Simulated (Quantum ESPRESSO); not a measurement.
**CuCO3: a ladder in cutoff, mesh and threshold together**

Aim: see how far moments and order energies of CuCO3 move with cutoff, mesh and threshold together, and what each rung costs.

Main program and level: Quantum ESPRESSO 7.5; PBE; plane waves with GBRV 1.5 PBE potentials, no spin-orbit coupling (settings of the first rung).

**1. The structure**

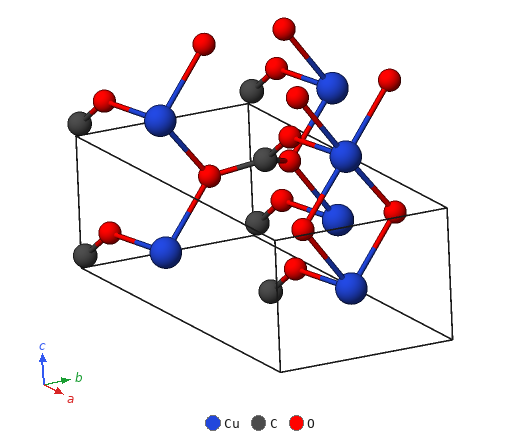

The cell as given, slightly off an axis (copper blue, carbon dark grey, oxygen red). 1×1×2 cells are drawn. This picture shows the conventional cell, with its axes. Some periodic images of atoms are drawn too.

The cell comes from Materials Project 2023-11-01, a database of computed structures, and need not be the stable phase.

**2. Rung 1, start ferro +**

pw.in

```
&CONTROL
  calculation = 'scf'
  prefix = 'pwscf'
  outdir = './tmp'
  pseudo_dir = './pseudo'
  disk_io = 'nowf'
/
&SYSTEM
  ibrav = 0
  nat = 5
  ntyp = 3
  ecutwfc = 22
  ecutrho = 154
  nbnd = 30
  occupations = 'smearing'
  smearing = 'fd'
  degauss = 0.00734986
  nspin = 2
  starting_magnetization(1) = 0.0526
  starting_magnetization(2) = 0
  starting_magnetization(3) = 0
/
&ELECTRONS
  conv_thr = 5d-06
  electron_maxstep = 150
  mixing_beta = 0.3
/
ATOMIC_SPECIES
Cu     63.5460 cu_pbe_v1.2.uspp.F.UPF
C      12.0110 c_pbe_v1.2.uspp.F.UPF
O      15.9990 o_pbe_v1.2.uspp.F.UPF
CELL_PARAMETERS angstrom
   3.9663880000   -2.4105040000    0.0000000000
   3.9663880000    2.4105040000    0.0000000000
  -0.4830720000    0.0000000000    3.0535620000
ATOMIC_POSITIONS crystal
Cu      0.4365460000    0.4365460000    0.4621060000
C       0.0214640000    0.0214640000    0.1105880000
O       0.7069100000    0.1716470000    0.9776150000
O       0.1716470000    0.7069100000    0.9776150000
O       0.1534340000    0.1534340000    0.3870780000
K_POINTS automatic
2 2 4 0 0 0
```

On the command line:

```bash
$ OMP_NUM_THREADS=1 mpirun -n 2 pw.x -nk 2 -in pw.in > pw.out
```

What it wrote:

```text
Program PWSCF v.7.5 starts

     Message from routine setup:
     using ibrav=0 with symmetry is DISCOURAGED, use correct ibrav instead

     K-points division:     npool     =       2
     Subspace diagonalization in iterative solution of the eigenvalue problem:

     bravais-lattice index     =            0
     lattice parameter (alat)  =       8.7710  a.u.
     unit-cell volume          =     394.0364 (a.u.)^3
     number of atoms/cell      =            5
     number of atomic types    =            3
     number of electrons       =        41.00
     number of Kohn-Sham states=           30
     kinetic-energy cutoff     =      22.0000  Ry
     charge density cutoff     =     154.0000  Ry
     scf convergence threshold =      5.0E-06
     mixing beta               =       0.3000
     number of iterations used =            8  plain     mixing
     Exchange-correlation= SLA  PW   PBE  PBE
                           (   1   4   3   4   0   0   0)

     celldm(1)=   8.771009  celldm(2)=   0.000000  celldm(3)=   0.000000
     celldm(4)=   0.000000  celldm(5)=   0.000000  celldm(6)=   0.000000

     crystal axes: (cart. coord. in units of alat)
               a(1) = (   0.854564  -0.519346   0.000000 )
               a(2) = (   0.854564   0.519346   0.000000 )
               a(3) = (  -0.104079   0.000000   0.657894 )

     reciprocal axes: (cart. coord. in units 2 pi/alat)
               b(1) = (  0.585094 -0.962749  0.092562 )
               b(2) = (  0.585094  0.962749  0.092562 )
               b(3) = ( -0.000000  0.000000  1.520001 )

     PseudoPot. # 1 for Cu read from file:
     cu_pbe_v1.2.uspp.F.UPF
     Pseudo is Ultrasoft + core correction, Zval = 19.0

     PseudoPot. # 2 for C  read from file:
     c_pbe_v1.2.uspp.F.UPF
     Pseudo is Ultrasoft + core correction, Zval =  4.0

     PseudoPot. # 3 for O  read from file:
     o_pbe_v1.2.uspp.F.UPF
     Pseudo is Ultrasoft + core correction, Zval =  6.0

     atomic species   valence    mass     pseudopotential
     Cu               19.00    63.54600     Cu( 1.00)
     C                 4.00    12.01100     C ( 1.00)
     O                 6.00    15.99900     O ( 1.00)

     Starting magnetic structure
     atomic species   magnetization
     Cu              0.053
     C               0.000
     O               0.000

      2 Sym. Ops. (no inversion) found

   Cartesian axes

     site n.     atom                  positions (alat units)
         1        Cu     tau(   1) = (   0.6980175   0.0000000   0.3040168  )
         2        C      tau(   2) = (   0.0251749  -0.0000000   0.0727552  )
         3        O      tau(   3) = (   0.6490343  -0.2779869   0.6431672  )
         4        O      tau(   4) = (   0.6490343   0.2779869   0.6431672  )
         5        O      tau(   5) = (   0.2219518   0.0000000   0.2546564  )

     number of k points=     9  Fermi-Dirac smearing, width (Ry)=  0.0073
                       cart. coord. in units 2pi/alat
        k(    1) = (   0.0000000   0.0000000   0.0000000), wk =   0.0625000
        k(    2) = (   0.0000000   0.0000000   0.3800003), wk =   0.1250000
        k(    3) = (   0.0000000   0.0000000  -0.7600007), wk =   0.0625000
        k(    4) = (  -0.2925469  -0.4813743  -0.0462808), wk =   0.1250000
        k(    5) = (  -0.2925469  -0.4813743   0.3337196), wk =   0.2500000
        [... 4 further k-points ...]

     Dense  grid:    12715 G-vectors     FFT dimensions: (  36,  36,  24)

     Smooth grid:     5497 G-vectors     FFT dimensions: (  27,  27,  18)

     Check: negative core charge=   -0.000005
     Generating pointlists ...
     new r_m :   0.1759 (alat units)  1.5431 (a.u.) for type    1
     new r_m :   0.1105 (alat units)  0.9695 (a.u.) for type    2
     new r_m :   0.1105 (alat units)  0.9695 (a.u.) for type    3

     Initial potential from superposition of free atoms

     starting charge      40.0000, renormalised to      41.0000
     Starting wfcs are   29 randomized atomic wfcs +    1 random wfcs

     Self-consistent Calculation

     iteration #  1     ecut=    22.00 Ry     beta= 0.30
     Davidson diagonalization with overlap
     ethr =  1.00E-02,  avg # of iterations =  5.3

     total energy              =    -509.82291838 Ry
     estimated scf accuracy    <       1.14988152 Ry

     total magnetization       =     0.86 Bohr mag/cell
     absolute magnetization    =     0.88 Bohr mag/cell

     iteration #  2     ecut=    22.00 Ry     beta= 0.30
     Davidson diagonalization with overlap
     ethr =  2.80E-03,  avg # of iterations =  2.0

     total energy              =    -509.94259958 Ry
     estimated scf accuracy    <       0.72947767 Ry

     total magnetization       =     0.15 Bohr mag/cell
     absolute magnetization    =     0.20 Bohr mag/cell

     [... further iterations left out ...]

     iteration #  8     ecut=    22.00 Ry     beta= 0.30
     Davidson diagonalization with overlap
     ethr =  3.44E-07,  avg # of iterations =  1.7

     total energy              =    -510.01953928 Ry
     estimated scf accuracy    <       0.00009354 Ry

     total magnetization       =     0.63 Bohr mag/cell
     absolute magnetization    =     0.66 Bohr mag/cell

     iteration #  9     ecut=    22.00 Ry     beta= 0.30
     Davidson diagonalization with overlap
     ethr =  2.28E-07,  avg # of iterations =  1.1

     Magnetic moment per site  (integrated on atomic sphere of radius R)
     atom   1 (R=0.176)  charge= 16.6895  magn=  0.4338
     atom   2 (R=0.111)  charge=  1.1644  magn= -0.0017
     atom   3 (R=0.111)  charge=  3.0749  magn=  0.0547
     atom   4 (R=0.111)  charge=  3.0749  magn=  0.0547
     atom   5 (R=0.111)  charge=  3.1001  magn=  0.0210

     End of self-consistent calculation

     [... lines left out ...]
     the Fermi energy is     4.6408 ev

!    total energy              =    -510.01962078 Ry
     estimated scf accuracy    <       0.00000397 Ry
     smearing contrib. (-TS)   =      -0.00661770 Ry
     internal energy E=F+TS    =    -510.01300308 Ry

     The total energy is F=E-TS. E is the sum of the following terms:
     one-electron contribution =    -453.71994041 Ry
     hartree contribution      =     242.69946956 Ry
     xc contribution           =     -63.82228205 Ry
     ewald contribution        =    -235.17025018 Ry

     total magnetization       =     0.64 Bohr mag/cell
     absolute magnetization    =     0.67 Bohr mag/cell

     convergence has been achieved in   9 iterations

=------------------------------------------------------------------------------=
   JOB DONE.
=------------------------------------------------------------------------------=
```

The job ended after 2.7 s (2 MPI ranks of AMD EPYC 9R45, shared host; peak memory 0.17 GiB).

Spin moment in the atom's sphere by atom:

| atom | spin moment in the atom's sphere (μB) |
| --- | --- |
| Cu1 | 0.434 |
| C2 | -0.002 |
| O3 | 0.055 |
| O4 | 0.055 |
| O5 | 0.021 |

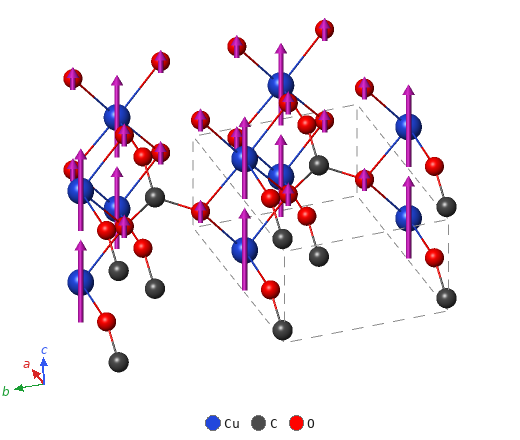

Spin moment in the atom's sphere as arrows, the longest 0.434 μB. Up and down stand for the sign. Arrows give size and sign along the axis of quantisation, drawn up and down the page. Each arrow also spans its atom, so small moments look longer than they are. 1×2×2 conventional cells are drawn. Some periodic images of atoms are drawn too.

Read from the output:

```yaml
magnetization: 0.639 μB
final_state: ferromagnetic
```

**3. Rung 2, start ferro +**

pw.in: that of step 2 with these lines changed.

```diff
@@ -11,4 +11,4 @@
   ntyp = 3
-  ecutwfc = 22
-  ecutrho = 154
+  ecutwfc = 30
+  ecutrho = 210
   nbnd = 30
@@ -23,3 +23,3 @@
 &ELECTRONS
-  conv_thr = 5d-06
+  conv_thr = 5d-07
   electron_maxstep = 150
@@ -42,2 +42,2 @@
 K_POINTS automatic
-2 2 4 0 0 0
+4 4 4 0 0 0
```

What it wrote:

```text
     [... lines left out ...]
Program PWSCF v.7.5 starts
     [... lines left out ...]
     number of atoms/cell      =            5
     [... lines left out ...]
     number of electrons       =        41.00
     number of Kohn-Sham states=           30
     kinetic-energy cutoff     =      30.0000  Ry
     charge density cutoff     =     210.0000  Ry
     scf convergence threshold =      5.0E-07
     [... lines left out ...]
      2 Sym. Ops. (no inversion) found
     [... lines left out ...]
     number of k points=    24  Fermi-Dirac smearing, width (Ry)=  0.0073
     [... lines left out ...]
     iteration # 12     ecut=    30.00 Ry     beta= 0.30
     [... lines left out ...]
     Magnetic moment per site  (integrated on atomic sphere of radius R)
     atom   1 (R=0.176)  charge= 16.5019  magn=  0.4811
     atom   2 (R=0.111)  charge=  1.1752  magn=  0.0001
     atom   3 (R=0.111)  charge=  3.1154  magn=  0.0691
     atom   4 (R=0.111)  charge=  3.1154  magn=  0.0691
     atom   5 (R=0.111)  charge=  3.1404  magn=  0.0248
     [... lines left out ...]
     the Fermi energy is     4.7034 ev
!    total energy              =    -511.96080320 Ry
     estimated scf accuracy    <       0.00000027 Ry
     smearing contrib. (-TS)   =      -0.00406778 Ry
     [... lines left out ...]
     total magnetization       =     0.74 Bohr mag/cell
     absolute magnetization    =     0.78 Bohr mag/cell
     convergence has been achieved in  12 iterations
```

Elapsed: 7.4 s, on 2 MPI ranks; peak memory 0.22 GiB; 14 s of CPU time.

Spin moment in the atom's sphere by atom:

| atom | spin moment in the atom's sphere (μB) |
| --- | --- |
| Cu1 | 0.481 |
| C2 | 0.000 |
| O3 | 0.069 |
| O4 | 0.069 |
| O5 | 0.025 |

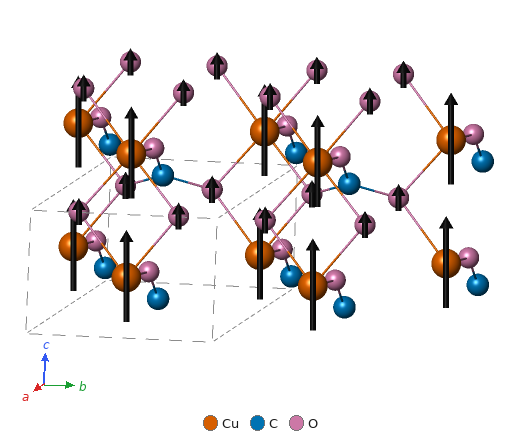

Spin moment in the atom's sphere as arrows, the longest 0.481 μB. Up and down stand for the sign. Arrows give size and sign along the axis of quantisation, drawn up and down the page. Each arrow also spans its atom, so small moments look longer than they are. 1×2×2 conventional cells are drawn. Some periodic images of atoms are drawn too.

Numbers from this step:

```yaml
magnetization: 0.737 μB
final_state: ferromagnetic
```

**4. Rung 3, start ferro +**

pw.in: that of step 3 with these lines changed.

```diff
@@ -11,4 +11,4 @@
   ntyp = 3
-  ecutwfc = 30
-  ecutrho = 210
+  ecutwfc = 40
+  ecutrho = 280
   nbnd = 30
@@ -23,3 +23,3 @@
 &ELECTRONS
-  conv_thr = 5d-07
+  conv_thr = 1d-08
   electron_maxstep = 150
@@ -42,2 +42,2 @@
 K_POINTS automatic
-4 4 4 0 0 0
+8 8 8 0 0 0
```

What it wrote:

```text
     [... lines left out ...]
Program PWSCF v.7.5 starts
     [... lines left out ...]
     number of atoms/cell      =            5
     [... lines left out ...]
     number of electrons       =        41.00
     number of Kohn-Sham states=           30
     kinetic-energy cutoff     =      40.0000  Ry
     charge density cutoff     =     280.0000  Ry
     scf convergence threshold =      1.0E-08
     [... lines left out ...]
      2 Sym. Ops. (no inversion) found
     [... lines left out ...]
     number of k points=   150  Fermi-Dirac smearing, width (Ry)=  0.0073
     [... lines left out ...]
     iteration # 15     ecut=    40.00 Ry     beta= 0.30
     [... lines left out ...]
     Magnetic moment per site  (integrated on atomic sphere of radius R)
     atom   1 (R=0.176)  charge= 16.4801  magn=  0.4472
     atom   2 (R=0.111)  charge=  1.1782  magn=  0.0001
     atom   3 (R=0.111)  charge=  3.1123  magn=  0.0641
     atom   4 (R=0.111)  charge=  3.1123  magn=  0.0641
     atom   5 (R=0.111)  charge=  3.1362  magn=  0.0229
     [... lines left out ...]
     the Fermi energy is     4.7097 ev
!    total energy              =    -512.05567916 Ry
     estimated scf accuracy    <          5.8E-09 Ry
     smearing contrib. (-TS)   =      -0.00435271 Ry
     [... lines left out ...]
     total magnetization       =     0.68 Bohr mag/cell
     absolute magnetization    =     0.72 Bohr mag/cell
     convergence has been achieved in  15 iterations
```

It took 54 s on 2 MPI ranks; peak memory 0.44 GiB.

Read from the output:

| Item | Value |
| --- | --- |
| magnetization | 0.683 μB |
| final state | ferromagnetic |
| largest moment | 0.4472 μB |

**5. Rung 4, start ferro +**

pw.in: that of step 4 with these lines changed.

```diff
@@ -11,4 +11,4 @@
   ntyp = 3
-  ecutwfc = 40
-  ecutrho = 280
+  ecutwfc = 52
+  ecutrho = 364
   nbnd = 30
@@ -23,3 +23,3 @@
 &ELECTRONS
-  conv_thr = 1d-08
+  conv_thr = 5d-10
   electron_maxstep = 150
@@ -42,2 +42,2 @@
 K_POINTS automatic
-8 8 8 0 0 0
+10 10 10 0 0 0
```

What it wrote:

```text
     [... lines left out ...]
Program PWSCF v.7.5 starts
     [... lines left out ...]
     number of atoms/cell      =            5
     [... lines left out ...]
     number of electrons       =        41.00
     number of Kohn-Sham states=           30
     kinetic-energy cutoff     =      52.0000  Ry
     charge density cutoff     =     364.0000  Ry
     scf convergence threshold =      5.0E-10
     [... lines left out ...]
      2 Sym. Ops. (no inversion) found
     [... lines left out ...]
     number of k points=   282  Fermi-Dirac smearing, width (Ry)=  0.0073
     [... lines left out ...]
     iteration # 17     ecut=    52.00 Ry     beta= 0.30
     [... lines left out ...]
     Magnetic moment per site  (integrated on atomic sphere of radius R)
     atom   1 (R=0.176)  charge= 16.4806  magn=  0.4526
     atom   2 (R=0.111)  charge=  1.1786  magn=  0.0001
     atom   3 (R=0.111)  charge=  3.1138  magn=  0.0648
     atom   4 (R=0.111)  charge=  3.1138  magn=  0.0648
     atom   5 (R=0.111)  charge=  3.1379  magn=  0.0231
     [... lines left out ...]
     the Fermi energy is     4.7068 ev
!    total energy              =    -512.06026032 Ry
     estimated scf accuracy    <          2.0E-10 Ry
     smearing contrib. (-TS)   =      -0.00433214 Ry
     [... lines left out ...]
     total magnetization       =     0.69 Bohr mag/cell
     absolute magnetization    =     0.73 Bohr mag/cell
     convergence has been achieved in  17 iterations
```

Run time: 3.5 min. Hardware: 2 MPI ranks; peak memory 0.98 GiB.

This step gave:

```
magnetization  : 0.691 μB
final state    : ferromagnetic
largest moment : 0.4526 μB
```

**6. The rungs together**

Ladder, by row:

| rung | cutoff (eV) | mesh | state from the first start | moment, first (μB) | CPU time (s) |
| --- | --- | --- | --- | --- | --- |
| 1 | 299 | 2x2x4 | ferromagnetic | 0.4338 | 5.05 |
| 2 | 408 | 4x4x4 | ferromagnetic | 0.4811 | 14.48 |
| 3 | 544 | 8x8x8 | ferromagnetic | 0.4472 | 107.7 |
| 4 | 707 | 10x10x10 | ferromagnetic | 0.4526 | 420.2 |

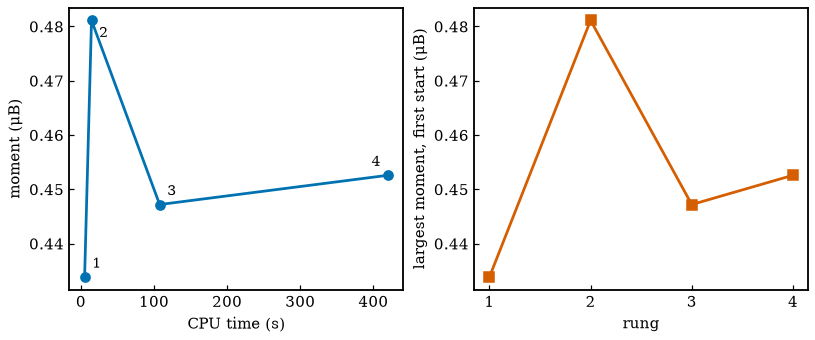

Result against cost, rungs numbered as in the table, and the moment by rung.

**7. Outcome**

| Property | Result |
| --- | --- |
| range of the largest moment, first start | 0.434 to 0.481 μB |
| range of CPU time | 5 s to 7 min |
| first rung that agrees with the last (margins below) | 1 |

In words: From rung 1 on the states are those of the last rung, the moments stay within 0.03 μB of it; rung 1 took 1.2 % of its CPU time. Energies are free energies at an electronic temperature of 1160 K, which lowers moments and differences where the moments are itinerant. No Hubbard term acts here. In such compounds local and semilocal functionals without one often delocalise the d electrons, and can shrink or lose moments and miss the size, sign and order of the couplings. The smearing term is large for its width, so states at the Fermi level are partly filled: at this level the cell is a metal or has a gap of a few widths at most.

[Logs and program files are shortened in this print: banners, set-up blocks, solver, clock and traceback lines can be left out without a mark of their own.]

[Logs are printed without paths, hosts, clocks, repeated set-up lines and the standing remarks that a program may print on its own settings, such as how far it seeks lower states.]

[Hosts, paths, dates, database ids (printed as entryN), source tags and the programs' standing remarks are cut or masked in the printed files.]

[Where a cell is said to come from a database of computed structures, the database is the Materials Project.]
